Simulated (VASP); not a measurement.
# Sound and unsound inputs on PbS

Which changes to a sound input spoil a run on PbS, which are harmless, and which give a warning? All runs use PBE. The start is a computed cell from the Materials Project.

Calculated with VASP 6.6.1; PBE; plane waves and PAW (Pb_d, S).

### Step 1. The structure

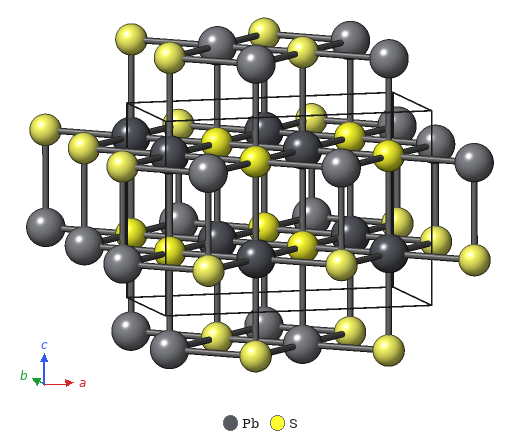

The starting structure, seen slightly off an axis (lead dark grey, sulfur yellow). 1×2×1 cells are drawn. Some periodic images of atoms are drawn too.

### Step 2. Reference run

A single point gives energy, forces and stress at these settings. PBE, the usual starting point, adds the gradient of the density.

File INCAR:

```
SYSTEM = PbS
PREC = Accurate
ENCUT = 400
EDIFF = 1E-06
NELM = 100
ISMEAR = -1
SIGMA = 0.05
LREAL = .FALSE.
ALGO = Normal
GGA = PE
NBANDS = 49
LORBIT = 11
LWAVE = .FALSE.
LCHARG = .FALSE.
KPAR = 8
ISIF = 2
```

File POSCAR:

```
PbS
1.0
    8.4331939300      0.0000000000      0.0000000000
    0.0000000000      4.2305071600      0.0000000000
    0.0000000000      0.0000000000      5.9824948000
Pb S
4 4
Direct
    0.1237649400      0.7500000000      0.7500887600
    0.6237649400      0.7500000000      0.7499112400
    0.8762350600      0.2500000000      0.2499112400
    0.3762350600      0.2500000000      0.2500887600
    0.8747563400      0.2500000000      0.7509490300
    0.3747563400      0.2500000000      0.7490509700
    0.1252436600      0.7500000000      0.2490509700
    0.6252436600      0.7500000000      0.2509490300
```

File KPOINTS:

```
Automatic mesh
0
Gamma
3 6 5
0 0 0
```

Potentials, in the order of the species: Pb_d and S (PBE family, release 64).

Run with:

```bash
$ mpirun -np 8 vasp_std
```

The program printed:

```text
[banner, memory and clock lines left out]
running    8 mpi-ranks, on    1 nodes
 distrk:  each k-point on    1 cores,    8 groups
 distr:  one band on    1 cores,    1 groups

 POSCAR found type information on POSCAR PbS
 POSCAR found :  2 types and       8 ions
|                                                                             |
|           W    W    AA    RRRRR   N    N  II  N    N   GGGG   !!!           |
|           W    W   A  A   R    R  NN   N  II  NN   N  G    G  !!!           |
|           W    W  A    A  R    R  N N  N  II  N N  N  G       !!!           |
|           W WW W  AAAAAA  RRRRR   N  N N  II  N  N N  G  GGG   !            |
|           WW  WW  A    A  R   R   N   NN  II  N   NN  G    G                |
|           W    W  A    A  R    R  N    N  II  N    N   GGGG   !!!           |
|                                                                             |
|     For optimal performance we recommend to set                             |
|       NCORE = 2 up to number-of-cores-per-socket                            |
|     NCORE specifies how many cores store one orbital (NPAR=cpu/NCORE).      |
|     This setting can greatly improve the performance of VASP for DFT.       |
|     The default, NCORE=1 might be grossly inefficient on modern             |
|     multi-core architectures or massively parallel machines. Do your        |
|     Unfortunately you need to use the default for GW and RPA                |
|     calculations (for HF NCORE is supported but not extensively tested      |
|     yet).                                                                   |
|                                                                             |

 LDA part: xc-table for (Slater+PW92), standard interpolation
 POSCAR, INCAR and KPOINTS ok, starting setup
 FFT: planning ... GRIDC
 FFT: planning ... GRID_SOFT
 FFT: planning ... GRID
 WAVECAR not read
 entering main loop
       N       E                     dE             d eps       ncg     rms          rms(c)
DAV:   1     0.860598814951E+03    0.86060E+03   -0.31700E+04  2352   0.146E+03
DAV:   2     0.828772767667E+02   -0.77772E+03   -0.75131E+03  2404   0.431E+02
DAV:   3    -0.300957140471E+02   -0.11297E+03   -0.10794E+03  3124   0.192E+02
DAV:   4    -0.367727622839E+02   -0.66770E+01   -0.65969E+01  2904   0.481E+01
DAV:   5    -0.370701719207E+02   -0.29741E+00   -0.29713E+00  2981   0.920E+00    0.931E+00
DAV:   6    -0.350235174694E+02    0.20467E+01   -0.50363E+00  3179   0.106E+01    0.603E+00
DAV:   7    -0.350624856198E+02   -0.38968E-01   -0.10938E+00  3120   0.323E+00    0.352E+00
DAV:   8    -0.350818415299E+02   -0.19356E-01   -0.14567E-01  3187   0.282E+00    0.979E-01
DAV:   9    -0.350715435929E+02    0.10298E-01   -0.29216E-02  3164   0.122E+00    0.294E-01
DAV:  10    -0.350725814131E+02   -0.10378E-02   -0.56093E-03  3150   0.343E-01    0.222E-01
DAV:  11    -0.350726504990E+02   -0.69086E-04   -0.48541E-04  3067   0.187E-01    0.983E-03
DAV:  12    -0.350726537414E+02   -0.32424E-05   -0.38710E-05  3247   0.349E-02    0.506E-03
DAV:  13    -0.350726538131E+02   -0.71700E-07   -0.35570E-06  2215   0.103E-02
   1 F= -.35072654E+02 E0= -.35072631E+02  d E =-.456922E-04
```

The job ended after 20 s (8 MPI ranks of Intel Xeon 6975P-C (Granite Rapids), shared host; peak memory 2.6 GiB; 2 min of CPU time).

Lines that name or quote the potential files are left out of all logs, and their timing lines are given in words.

OUTCAR, selected parts (step 2):

```text
ion  position               nearest neighbor table
   1  0.124  0.750  0.750-   5 2.98   5 2.98   7 2.99   6 2.99   6 2.99   7 3.00
   2  0.624  0.750  0.750-   6 2.98   6 2.98   8 2.99   5 2.99   5 2.99   8 3.00
   3  0.876  0.250  0.250-   7 2.98   7 2.98   5 2.99   8 2.99   8 2.99   5 3.00
   4  0.376  0.250  0.250-   8 2.98   8 2.98   6 2.99   7 2.99   7 2.99   6 3.00
   5  0.875  0.250  0.751-   1 2.98   1 2.98   3 2.99   2 2.99   2 2.99   3 3.00
   6  0.375  0.250  0.749-   2 2.98   2 2.98   4 2.99   1 2.99   1 2.99   4 3.00
   7  0.125  0.750  0.249-   3 2.98   3 2.98   1 2.99   4 2.99   4 2.99   1 3.00
   8  0.625  0.750  0.251-   4 2.98   4 2.98   2 2.99   3 2.99   3 2.99   2 3.00

  LATTYP: Found a simple orthorhombic cell.
 ALAT       =     4.2305071600
 B/A-ratio  =     1.4141318224
 C/A-ratio  =     1.9934238641

 Subroutine GETGRP returns: Found  8 space group operations
 (whereof  2 operations were pure point group operations)

The static configuration has the point symmetry S_2 .
 The point group associated with its full space group is D_2h.

 Found     24 irreducible k-points:

   k-points           NKPTS =     24   k-points in BZ     NKDIM =     24   number of bands    NBANDS=     49

   dimension x,y,z NGX =    56 NGY =   28 NGZ =   40
   dimension x,y,z NGXF=   112 NGYF=   56 NGZF=   80

   ENCUT  =  400.0 eV  29.40 Ry    5.42 a.u.  13.75  6.90  9.76*2*pi/ulx,y,z

   NELECT =      80.0000    total number of electrons

 k-points in reciprocal lattice and weights: Automatic mesh
   0.00000000  0.00000000  0.00000000       0.011
   0.33333333  0.00000000  0.00000000       0.022
   0.00000000  0.16666667  0.00000000       0.022
   0.33333333  0.16666667  0.00000000       0.044
   0.00000000  0.33333333  0.00000000       0.022
   0.33333333  0.33333333  0.00000000       0.044
   0.00000000  0.50000000  0.00000000       0.011
   0.33333333  0.50000000  0.00000000       0.022
   0.00000000  0.00000000  0.20000000       0.022
[...]
0.00000000  0.50000000  0.40000000       0.022
   0.33333333  0.50000000  0.40000000       0.044

 average (electrostatic) potential at core
       1 -91.8038       2 -91.8038       3 -91.8038       4 -91.8038       5 -85.6019
       6 -85.6019       7 -85.6019       8 -85.6019

 E-fermi :   5.7220

 k-point     1 :       0.0000    0.0000    0.0000
  band No.  band energies     occupation
    ...
     36       3.4760      2.00000
     37       3.7134      2.00000
     38       3.7275      2.00000
     39       4.7378      2.00000
     40       4.7624      2.00000
     41       6.9645      0.00000
     42       6.9723      0.00000
     43       7.9781      0.00000
     44       7.9802      0.00000
     45       9.4932      0.00000
    ...

 k-point     2 :       0.3333    0.0000    0.0000
  band No.  band energies     occupation
    ...
     36       3.6031      2.00000
     37       3.6571      2.00000
     38       3.8807      2.00000
     39       3.9314      2.00000
     40       4.7956      2.00000
     41       7.3412      0.00000
     42       8.1726      0.00000
     43       8.2614      0.00000
     44       8.9293      0.00000
     45       9.1975      0.00000
    ...

 k-point     3 :       0.0000    0.1667    0.0000
  band No.  band energies     occupation
    ...
     36       3.2912      2.00000
     37       3.6247      2.00000
     38       3.9204      2.00000
     39       4.0940      2.00000
     40       4.1089      2.00000
     41       7.8821      0.00000
     42       7.8951      0.00000
     43       9.2168      0.00000
     44       9.2213      0.00000
     45       9.2237      0.00000
    ...

  Total        1.2959418      1.1214579      0.8123847      0.0000000      0.0000000      0.0000000
  in kB        9.7281266      8.4183450      6.0982532      0.0000000      0.0000000      0.0000000
  external PRESSURE =       8.0815749 kB  Pullay stress =       0.0000000 kB

  energy-cutoff  :      400.00
  volume of cell :      213.44
      direct lattice vectors                 reciprocal lattice vectors
     8.433193930  0.000000000  0.000000000     0.118579035  0.000000000  0.000000000
     0.000000000  4.230507160  0.000000000     0.000000000  0.236378279  0.000000000
     0.000000000  0.000000000  5.982494800     0.000000000  0.000000000  0.167154345

 POSITION                                       TOTAL-FORCE (eV/Angst)
 -----------------------------------------------------------------------------------
      1.04373      3.17288      4.48740         0.012536     -0.000000     -0.002657
      5.26033      3.17288      4.48634         0.012536      0.000000      0.002657
      7.38946      1.05763      1.49509        -0.012536     -0.000000      0.002657
      3.17286      1.05763      1.49615        -0.012536      0.000000     -0.002657
      7.37699      1.05763      4.49255         0.000342      0.000000     -0.007836
      3.16039      1.05763      4.48119         0.000342      0.000000      0.007836
      1.05620      3.17288      1.48995        -0.000342      0.000000      0.007836
      5.27280      3.17288      1.50130        -0.000342      0.000000     -0.007836
 -----------------------------------------------------------------------------------
    total drift:                                0.000000     -0.000000     -0.000000

  FREE ENERGIE OF THE ION-ELECTRON SYSTEM (eV)
  ---------------------------------------------------
  free  energy   TOTEN  =       -35.0726538131 eV

  energy  without entropy=      -35.0726081209  energy(sigma->0) =      -35.07263097

 total charge
# of ion       s       p       d       tot
------------------------------------------
    1        1.488   0.493   9.844  11.826
    2        1.488   0.493   9.844  11.826
    3        1.488   0.493   9.844  11.826
    4        1.488   0.493   9.844  11.826
    5        1.350   2.334   0.000   3.683
    6        1.350   2.334   0.000   3.683
    7        1.350   2.334   0.000   3.683
    8        1.350   2.334   0.000   3.683
--------------------------------------------------
tot         11.353  11.307  39.377  62.036

[... 3 further parts left out ...]
```

The gap is read on the k-mesh alone, so it is an upper bound where the band edges lie off the mesh.

This step gave:

```yaml
scf_cycles: 13
electrons: 80
bands: 49
irreducible_k_points: 24
symmetry_operations: 8
free_energy_toten: -35.07 eV
fermi_energy: 5.722 eV
pressure: 0.8082 GPa
metallic: no
valence_top_at_k: 0, 0.5, 0.4
conduction_bottom_at_k: 0, 0, 0.4
least_direct_gap_at_k: 0, 0, 0.4
gap_on_the_k_mesh: 0.7959 eV
least_direct_gap_on_the_k_mesh: 0.8022 eV
```

The pressure is 0.81 GPa and the largest force 0.013 eV/Å, so the cell is not at a minimum at these settings.

### Step 3. Self-consistent run (PBE), changed input

A single point gives energy, forces and stress at these settings. Some settings are moved from the usual, to see what they do.

Changes to INCAR since step 2:

```diff
@@ -2,3 +2,3 @@
 PREC = Accurate
-ENCUT = 400
+ENCUT = 450
 EDIFF = 1E-06
```

POSCAR is that of step 2.

KPOINTS is that of step 2.

Run with:

```bash
$ mpirun -np 8 vasp_std
```

The program printed:

```text
[banner, memory and clock lines left out]
running    8 mpi-ranks, on    1 nodes
 distrk:  each k-point on    1 cores,    8 groups
 distr:  one band on    1 cores,    1 groups

 POSCAR found type information on POSCAR PbS
 POSCAR found :  2 types and       8 ions
 [... a notice as in an earlier step ...]

 LDA part: xc-table for (Slater+PW92), standard interpolation
 POSCAR, INCAR and KPOINTS ok, starting setup
 FFT: planning ... GRIDC
 FFT: planning ... GRID_SOFT
 FFT: planning ... GRID
 WAVECAR not read
 entering main loop
       N       E                     dE             d eps       ncg     rms          rms(c)
DAV:   1     0.899517470417E+03    0.89952E+03   -0.33746E+04  2352   0.159E+03
DAV:   2     0.896507383828E+02   -0.80987E+03   -0.78220E+03  2416   0.453E+02
DAV:   3    -0.293104456569E+02   -0.11896E+03   -0.11353E+03  3060   0.200E+02
DAV:   4    -0.367479358722E+02   -0.74375E+01   -0.73536E+01  2943   0.503E+01
DAV:   5    -0.370712112795E+02   -0.32328E+00   -0.32296E+00  3031   0.984E+00    0.930E+00
DAV:   6    -0.350250301600E+02    0.20462E+01   -0.50359E+00  3181   0.106E+01    0.604E+00
DAV:   7    -0.350631653820E+02   -0.38135E-01   -0.10846E+00  3066   0.325E+00    0.353E+00
DAV:   8    -0.350821916809E+02   -0.19026E-01   -0.14009E-01  3164   0.280E+00    0.984E-01
DAV:   9    -0.350725342621E+02    0.96574E-02   -0.26924E-02  3158   0.118E+00    0.300E-01
DAV:  10    -0.350735519614E+02   -0.10177E-02   -0.56318E-03  3158   0.344E-01    0.219E-01
DAV:  11    -0.350736176238E+02   -0.65662E-04   -0.49316E-04  3054   0.186E-01    0.975E-03
DAV:  12    -0.350736213347E+02   -0.37109E-05   -0.36158E-05  3164   0.335E-02    0.518E-03
DAV:  13    -0.350736213308E+02    0.39809E-08   -0.37591E-06  2271   0.107E-02
   1 F= -.35073621E+02 E0= -.35073598E+02  d E =-.456683E-04
```

Wall time 26 s (8 MPI ranks); peak memory 2.9 GiB; 2.7 min of CPU time.

OUTCAR, selected parts (step 3):

```text
 Found     24 irreducible k-points:

   dimension x,y,z NGX =    60 NGY =   30 NGZ =   42
   dimension x,y,z NGXF=   120 NGYF=   60 NGZF=   84

   ENCUT  =  450.0 eV  33.07 Ry    5.75 a.u.  14.59  7.32 10.35*2*pi/ulx,y,z

   NELECT =      80.0000    total number of electrons

 E-fermi :   5.7219

 k-point     1 :       0.0000    0.0000    0.0000
  band No.  band energies     occupation
    ...
     36       3.4758      2.00000
     37       3.7132      2.00000
     38       3.7273      2.00000
     39       4.7378      2.00000
     40       4.7623      2.00000
     41       6.9645      0.00000
     42       6.9723      0.00000
     43       7.9781      0.00000
     44       7.9802      0.00000
     45       9.4931      0.00000
    ...

 k-point     2 :       0.3333    0.0000    0.0000
  band No.  band energies     occupation
    ...
     36       3.6029      2.00000
     37       3.6571      2.00000
     38       3.8805      2.00000
     39       3.9313      2.00000
     40       4.7955      2.00000
     41       7.3412      0.00000
     42       8.1726      0.00000
     43       8.2614      0.00000
     44       8.9292      0.00000
     45       9.1975      0.00000
    ...

  Total        1.3417496      1.1666134      0.8539722      0.0000000      0.0000000      0.0000000
  in kB       10.0719885      8.7573093      6.4104343      0.0000000      0.0000000      0.0000000
  external PRESSURE =       8.4132441 kB  Pullay stress =       0.0000000 kB

  energy-cutoff  :      450.00
  volume of cell :      213.44
      direct lattice vectors                 reciprocal lattice vectors
     8.433193930  0.000000000  0.000000000     0.118579035  0.000000000  0.000000000
     0.000000000  4.230507160  0.000000000     0.000000000  0.236378279  0.000000000
     0.000000000  0.000000000  5.982494800     0.000000000  0.000000000  0.167154345

 POSITION                                       TOTAL-FORCE (eV/Angst)
 -----------------------------------------------------------------------------------
      1.04373      3.17288      4.48740         0.012721     -0.000000     -0.002678
      5.26033      3.17288      4.48634         0.012721      0.000000      0.002678
      7.38946      1.05763      1.49509        -0.012721     -0.000000      0.002678
      3.17286      1.05763      1.49615        -0.012721      0.000000     -0.002678
      7.37699      1.05763      4.49255         0.000358      0.000000     -0.007878
      3.16039      1.05763      4.48119         0.000358      0.000000      0.007878
      1.05620      3.17288      1.48995        -0.000358      0.000000      0.007878
      5.27280      3.17288      1.50130        -0.000358      0.000000     -0.007878
 -----------------------------------------------------------------------------------
    total drift:                                0.000000     -0.000000     -0.000000

  FREE ENERGIE OF THE ION-ELECTRON SYSTEM (eV)
  ---------------------------------------------------
  free  energy   TOTEN  =       -35.0736213308 eV

  energy  without entropy=      -35.0735756625  energy(sigma->0) =      -35.07359850

 total charge
# of ion       s       p       d       tot
------------------------------------------
    1        1.488   0.493   9.844  11.826
    2        1.488   0.493   9.844  11.826
    3        1.488   0.493   9.844  11.826
    4        1.488   0.493   9.844  11.826
    5        1.350   2.335   0.000   3.684
    6        1.350   2.335   0.000   3.684
    7        1.350   2.335   0.000   3.684
    8        1.350   2.335   0.000   3.684
--------------------------------------------------
tot         11.352  11.311  39.377  62.039

[... 6 parts as in an earlier step ...]

[... 5 further parts left out ...]
```

This step gave:

* pressure: 0.8413 GPa
* least direct gap on the k-mesh: 0.8023 eV

Against the reference run the energy at zero smearing moves by -0.12 meV an atom and the pressure by +0.03 GPa.

### Step 4. Total energy, forces and stress (PBE), changed input

This run is made with a changed input; what comes of it follows.

Changes to INCAR since step 3:

```diff
@@ -2,5 +2,5 @@
 PREC = Accurate
-ENCUT = 450
+ENCUT = 400
 EDIFF = 1E-06
-NELM = 100
+NELM = 62
 ISMEAR = -1
@@ -16 +16,2 @@
 ISIF = 2
+ICHARG = 11
```

POSCAR is that of step 3.

KPOINTS is that of step 3.

Run with:

```bash
$ mpirun -np 8 vasp_std
```

The program printed:

```text
[banner, memory and clock lines left out]
running    8 mpi-ranks, on    1 nodes
[...]
|                                                                             |
|           W    W    AA    RRRRR   N    N  II  N    N   GGGG   !!!           |
|           W    W   A  A   R    R  NN   N  II  NN   N  G    G  !!!           |
|           W    W  A    A  R    R  N N  N  II  N N  N  G       !!!           |
|           W WW W  AAAAAA  RRRRR   N  N N  II  N  N N  G  GGG   !            |
|           WW  WW  A    A  R   R   N   NN  II  N   NN  G    G                |
|           W    W  A    A  R    R  N    N  II  N    N   GGGG   !!!           |
|                                                                             |
|     For optimal performance we recommend to set                             |
|       NCORE = 2 up to number-of-cores-per-socket                            |
|     NCORE specifies how many cores store one orbital (NPAR=cpu/NCORE).      |
|     This setting can greatly improve the performance of VASP for DFT.       |
|     The default, NCORE=1 might be grossly inefficient on modern             |
|     multi-core architectures or massively parallel machines. Do your        |
|     Unfortunately you need to use the default for GW and RPA                |
|     calculations (for HF NCORE is supported but not extensively tested      |
|     yet).                                                                   |
|                                                                             |

 LDA part: xc-table for (Slater+PW92), standard interpolation
 WARNING: stress and forces are not correct
 POSCAR, INCAR and KPOINTS ok, starting setup
[...]
WARNING: CHGCAR is incomplete
|                                                                             |
|     EEEEEEE  RRRRRR   RRRRRR   OOOOOOO  RRRRRR      ###     ###     ###     |
|     E        R     R  R     R  O     O  R     R     ###     ###     ###     |
|     E        R     R  R     R  O     O  R     R     ###     ###     ###     |
|     EEEEE    RRRRRR   RRRRRR   O     O  RRRRRR       #       #       #      |
|     E        R   R    R   R    O     O  R   R                               |
|     E        R    R   R    R   O     O  R    R      ###     ###     ###     |
|     EEEEEEE  R     R  R     R  OOOOOOO  R     R     ###     ###     ###     |
|                                                                             |
|     ERROR: charge density could not be read from file CHGCAR for            |
|     ICHARG>10                                                               |
|                                                                             |
|       ---->  I REFUSE TO CONTINUE WITH THIS SICK JOB ... BYE!!! <----       |
|                                                                             |

1
1
1
1
1
1
1
1
```

Wall time 6.2 s (8 MPI ranks).

VASP stopped before it finished a first electronic cycle.

VASP's message: “ERROR: charge density could not be read from file CHGCAR for ICHARG>10”. No number of this run is used.

The fault in the input: density file missing or never updated (ICHARG = 11). ICHARG = 11 needs the CHGCAR of a converged run, and 12 never updates the atomic density.

(Continued in part 2 of 3.)

[Lines on the potential files, build, host, timing and source positions are cut from VASP's logs without a mark.]

[Logs are printed without paths, hosts, clocks, repeated set-up lines and the standing remarks that a program may print on its own settings, such as how far it seeks lower states.]

[Hosts, paths, dates, database ids (printed as entryN), source tags and the programs' standing remarks are cut or masked in the printed files.]

[A measured line is paired with the nearest computed mode of its activity, which favours agreement.]

[In band tables of VASP the shares of atoms and orbitals are scaled to a sum of 1 inside the atoms' spheres.]
